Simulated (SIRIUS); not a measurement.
```yaml
crystal:
  lattice:
    - [3.23491, 0.00000, 0.00000]
    - [0.00000, 3.23491, 0.00000]
    - [0.00000, 0.00000, 8.52962]
  atoms:
    - { symbol: I, position: [0.00000, 0.00000, 0.00000] }
    - { symbol: I, position: [0.50000, 0.50000, 0.50000] }
```

Space group I4/mmm; a structure from a database of computed crystals, not necessarily the ambient phase.

Method: SIRIUS Kohn-Sham DFT of a periodic cell, revPBE, all-electron FP-LAPW in SIRIUS.

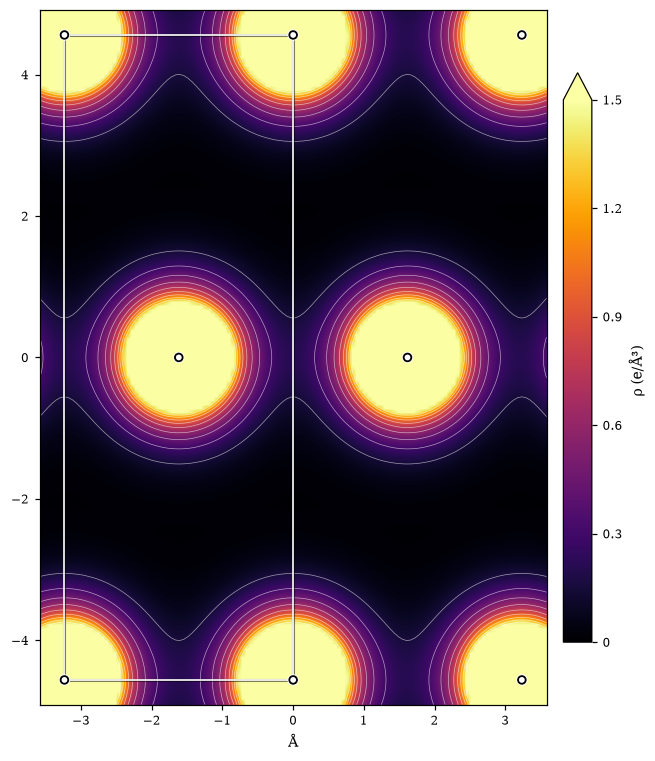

I. Electron density on the (011) plane of the conventional cell. Circles mark the nuclei in the plane (I).

The calculation treats all electrons.

Q: Interpret the plot.

A:
- Atoms in the plane: I.
- I–I (3.23 Å): ρ at the midpoint is about 0.21 e/Å³.
- Between the atoms the lowest density in this plane is 0.01 e/Å³.

The revPBE band structure behind this took 64 s of wall time on one thread of Intel Xeon Platinum 8375C (Ice Lake). The host was shared with other jobs, which can slow a run.
